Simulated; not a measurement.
System: Ta₂C, space group P-3m1 (No. 164).

Input file:
```
crystal:
  lattice:
    - [3.0771551472, 0.0, 0.0]
    - [-1.5385775736, 2.6648945288, 0.0]
    - [0.0, 0.0, 4.8880791934]
  atoms:
    - { symbol: Ta, position: [0.3333333333, 0.6666666667, 0.2530774563] }
    - { symbol: Ta, position: [0.6666666667, 0.3333333333, 0.7469225437] }
    - { symbol: C, position: [0.0, 0.0, 0.0] }
basis:
  ecutwfc: 420
kpoints:
  mp_grid: { grid: [18, 18, 8] }
hamiltonian:
  xc: lda
scf:
  occupations: { method: fermi_dirac, width: 0.15 }
output:
  eigenvalues: true
phonons:
  method: dfpt
  eigenvectors: true
```

Command:
```bash
dft run input.yaml --threads 1 --pin off --max-ram 3072MiB --backend cpu --events-out ev --progress --plain --runs-dir out
```

Computed with an electronic-structure code: harmonic phonon frequencies at the zone centre with atoms at rest in the given cell, without the long-range term of polar modes, the three translations left out, imaginary frequencies are negative; plane waves with PAW datasets, Γ-centred k mesh. Level: LDA, no spin polarisation.

- wave cutoff: 420 eV
- k mesh: 18×18×8
- occupations: Fermi–Dirac
- smearing width: 0.15 eV
- pressure: 0 GPa
- phonon method: linear response

Describe the result: the zone-centre optical phonon frequencies (the three acoustic modes are left out).

No frequency is imaginary, so the structure is stable to these displacements (zone-boundary modes weren't tested here). The highest mode lies at 674.0 cm⁻¹. The optical modes lie at 130.3 (×2), 220.0, 655.3, 674.0 (×2) cm⁻¹.

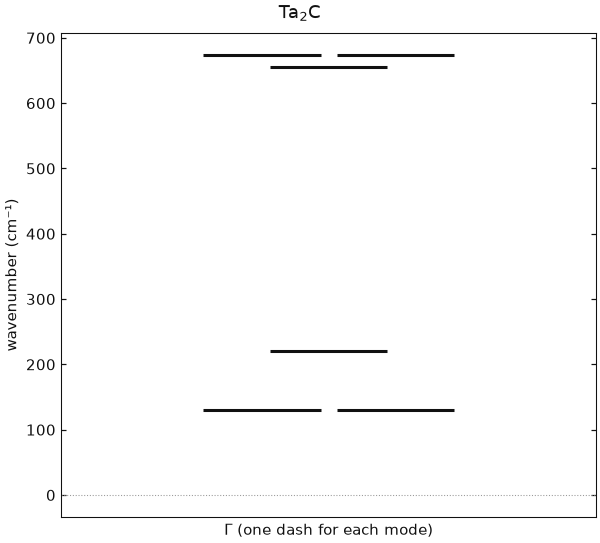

Limits of the calculation: metal sensitive to the k mesh.

Time and hardware: a run of the LDA phonon calculation behind this took 3 min (wall time) on one thread of Intel Xeon Platinum 8488C (Sapphire Rapids), with a peak memory of 1.8 GiB. The host was shared, and the program was a development build.
